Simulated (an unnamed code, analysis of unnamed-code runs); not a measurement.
# F_O under the (001) surface of Sr2SnO4: energy against depth, part 2 of 2

Question: does neutral F_O prefer the (001) surface of Sr2SnO4 or the inside, and by how much? The same defect is put at one site in each of several layers from the top towards the middle of one slab. Model: a cell of 56 host atoms with 1 O taken out and 1 F put in.

unnamed code; plane-wave PAW DFT, PBE; a slab with vacuum, neutral defects.

So far. Step 2 (The clean slab): On a dense mesh the slab's energy differs by under 1 meV an atom, so the sampling is kept; the layers are compared at one sampling, where most of this error should cancel, which was not tested. Step 3 (Does the supercell reconstruct?): Atoms end at most 0.55 Å from the small cell's positions: the larger cell lets the slab distort, and the defects are built on the new structure.

## 5. Energies and states

Level of this step: plane-wave PAW DFT, PBE, periodic cell with vacuum; single point of a neutral defect in a slab on the structure relaxed with PBE; PAW set soft_1 (unnamed code).

Single points on the relaxed structures give the energies, all at one sampling, and show where the defect's states lie.

layer1_M1.point.pbe/input.yaml reads:

```yaml
crystal:
  lattice:
    - [8.128364, 0.0, 0.0]
    - [0.0, 8.128364, 0.0]
    - [0.0, 0.0, 23.0]
  atoms:
    - { symbol: Sr, position: [0.27424448, 0.25592057, 0.72418704] }
    - { symbol: Sr, position: [0.46664459, 0.48480393, 0.27436717] }
[... 2 atom lines left out ...]
    - { symbol: Sn, position: [0.50371299, 0.50734845, 0.63552194] }
[... 2 atom lines left out ...]
    - { symbol: F, position: [0.52518214, 0.446411, 0.73682599] }
[... 1 atom line left out ...]
    - { symbol: O, position: [0.25994675, 0.55270938, 0.65726812] }
[... 12 atom lines left out ...]
    - { symbol: O, position: [0.55760292, 0.74902607, 0.6564218] }
[... 5 atom lines left out ...]
    - { symbol: Sr, position: [0.77785502, 0.27278107, 0.72450237] }
[... 26 atom lines left out ...]
    - { symbol: O, position: [0.9939738, 0.69025782, 0.34860577] }
basis:
  ecutwfc: 420
  xc_grid: 2
hamiltonian:
  xc: pbe
  pseudopotentials: { kind: paw, paw: { folder: soft_1 } }
kpoints:
  mp_grid: { grid: [2, 2, 1] }
magnetization:
  spin_polarized: true
  initial_magnetization: 1
  spin_locking: { lock_magnetization: hard }
scf:
  occupations: { method: fermi_dirac, width: 0.01 }
  max_iter: 80
output:
  forces: true
  eigenvalues: true
  eigenstates: { localisation: true }
  populations: true
  write_density: true
  write_potential: true
  volumetric_format: npy
checkpoint:
  write: "../layer1_M1.point.pbe.run"
  compress: false
  write_wavefunctions: false
  write_every: 100000
```

On the command line:

```bash
$ dft run input.yaml --threads 32 --pin off --max-ram 84787MiB --backend cuda --events-out ev --progress --plain --runs-dir out --max-vram 78GiB
```

The log of the run:

```text
[...]
Crystal: 56 atoms, lattice volume = 1519.617 Å³
Basis set: ecut = 420 eV, 29653 PW (Γ), exchange–correlation on 120×120×320 points (8 copies of the dense FFT grid, shifted against one another)
Bands: 289, of which v1, the nominal top of the filled ones, is band 233 counted from 1 (232 counted from 0)
[...]
spin=Collinear: Resta preconditioning applied to the charge; magnetization (m = ρ↑ − ρ↓) channel mixes plain (no charge-response kernel on spin).
SCF iter   2: F=—  HF=-123356.914093 eV  |F-HF|=—  |Δ(HF+E_count)|=    5.50e1  Δρ=1.79e-2 (↑1.74e-2 ↓1.79e-2)  dr2=2.98e1  dr2_m=1.07e-2  M=1.000 μB ∫|m|=1.026 μB  β_m=0.37  ethr=3.10e-3  ⟨swp⟩=4.0  H [...]
[...]
SCF iter   5: F=—  HF=-123349.488579 eV  |F-HF|=—  |Δ(HF+E_count)|=   1.35e-1  Δρ=1.31e-3 (↑1.31e-3 ↓1.30e-3)  dr2=1.34e-1  dr2_m=9.96e-4  M=1.000 μB ∫|m|=1.044 μB  β_m=0.53  ethr=2.93e-4  ⟨swp⟩=5.6   [...]
SCF iter   6: F=—  HF=-123349.506165 eV  |F-HF|=—  |Δ(HF+E_count)|=   1.76e-2  Δρ=5.07e-4 (↑5.07e-4 ↓4.28e-4)  dr2=1.90e-2  dr2_m=3.14e-4  M=1.000 μB ∫|m|=1.041 μB  β_m=0.71  ethr=2.89e-5  ⟨swp⟩=4.8   [...]
[...]
SCF 1 converged in 16 iterations: F = -123349.518235 eV  dr2 = 2.24e-8
[...]
SCF converged after 16 iterations
[...]
--- Löwdin populations: 56 sites ---
[...]
spilling = 0.012019 (of n_electrons = 465.000000)
[...]
```

The job ended after 5.6 s (1 × NVIDIA GB200 with 32 threads of Arm Neoverse V2, shared host; peak memory 2.6 GiB; 55 s of CPU time).

States next to the filling edge at the first k-point, on the run's own zero (eigenstates.tsv). The participation number counts the atoms that a state is spread over, of 56; bands count from 0.

| spin | band | energy (eV) | occupation | participation | largest share on | share |
| --- | --- | --- | --- | --- | --- | --- |
| down | 226 | 2.485 | 1.00 | 8.1 | O21 | 0.18 |
| down | 227 | 2.515 | 1.00 | 7.5 | O35 | 0.18 |
| down | 228 | 2.593 | 1.00 | 6.6 | O7 | 0.20 |
| down | 229 | 2.612 | 1.00 | 11.9 | O35 | 0.13 |
| down | 230 | 2.615 | 1.00 | 11.8 | O49 | 0.14 |
| down | 231 | 2.710 | 1.00 | 7.1 | O7 | 0.20 |
| down | 232 | 4.955 | 0.00 | 27.2 | F8 | 0.06 |
| down | 233 | 5.472 | 0.00 | 24.6 | O35 | 0.07 |
| down | 234 | 6.101 | 0.00 | 16.5 | F8 | 0.11 |
| down | 235 | 6.565 | 0.00 | 20.9 | O35 | 0.08 |
| down | 236 | 7.235 | 0.00 | 11.3 | F8 | 0.14 |
| up | 228 | 2.588 | 1.00 | 6.6 | O7 | 0.20 |
| up | 229 | 2.607 | 1.00 | 11.8 | O35 | 0.13 |
| up | 230 | 2.610 | 1.00 | 11.7 | O49 | 0.14 |
| up | 231 | 2.705 | 1.00 | 7.1 | O7 | 0.20 |
| up | 232 | 4.875 | 1.00 | 24.6 | F8 | 0.08 |
| up | 233 | 5.430 | 1.00 | 23.9 | O35 | 0.07 |
| up | 234 | 5.894 | 0.00 | 16.1 | F8 | 0.13 |
| up | 235 | 6.489 | 0.00 | 21.4 | O35 | 0.08 |
| up | 236 | 7.103 | 0.00 | 9.4 | Sr29 | 0.17 |
| up | 237 | 7.159 | 0.00 | 5.9 | Sr43 | 0.29 |
| up | 238 | 7.287 | 0.00 | 13.7 | Sr15 | 0.16 |

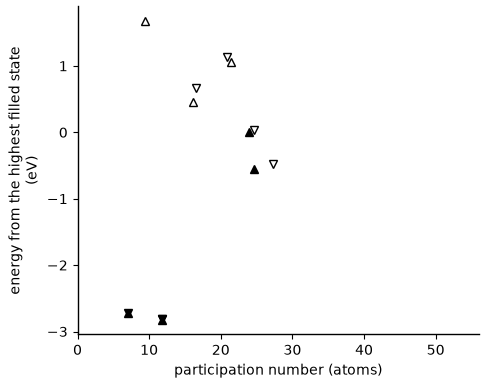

States next to the filling edge at the first k-point: energy against spread. Filled marks are occupied, open marks empty; triangles up and down are the spins.

The atoms' spheres hold 0.29 of the 1 μB, none over 0.03 μB.

Against the clean slab and O (O2 molecule) and F (F2 molecule):

```
layer  depth (Å)  total moment (μB)  formation energy (eV)  against the deepest layer (eV)
    1       0.00                  1                  -0.40                           -0.28
    2       1.82                  1                   0.41                            0.53
    3       4.14                  1                  -0.12                            0.00
```

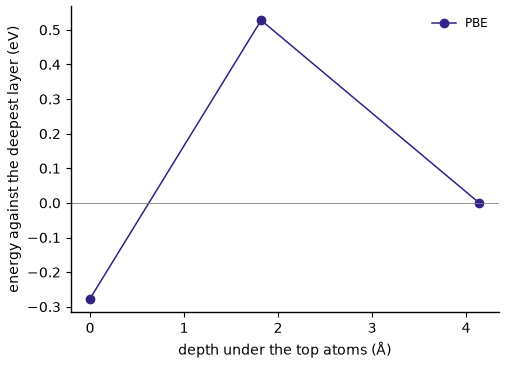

Lowest energy of the defect in each layer, against the deepest one.

## 6. What came out

| Item | Value |
| --- | --- |
| highest less deepest of the layers obtained (PBE) | -0.28 eV |
| layer of the lowest energy (PBE) | 1 |

What this shows: Under PBE F_O is 0.28 eV lower in layer 1 than in layer 3, 4.1 Å down, so it segregates to the surface. At 600 K the Boltzmann factor between the best layer and the deepest is about 210 a site, entropy of vibration left out. The two deepest layers differ by 0.53 eV, so it has not levelled off: the slab is too thin, or the sites are unlike. In layer 1, 2 and 3 the held moment leaves filled levels above empty ones of the other spin, so that state is a constrained one and its energy an upper bound. The clean slab's gap at this sampling is 2.53 eV. Limits: neutral states alone; one site a layer, which need not be the same crystallographic site in every layer, at most four layers; one defect on one side of the slab, 8.1 Å from its images and with no dipole correction; the deepest layer of so thin a slab is not yet bulk, and the thickness was not varied; the in-plane lattice is the database's, not relaxed here; no adsorbates, no temperature.

[Logs are printed without paths, hosts, clocks, repeated set-up lines and the standing remarks that a program may print on its own settings, such as how far it seeks lower states.]

[Hosts, paths, dates, database ids (printed as entryN), source tags and the programs' standing remarks are cut or masked in the printed files.]

[Maps of the electrostatic potential energy from the unnamed code leave out the sawtooth potential of an applied field or a dipole correction, so their vacuum need not be flat.]
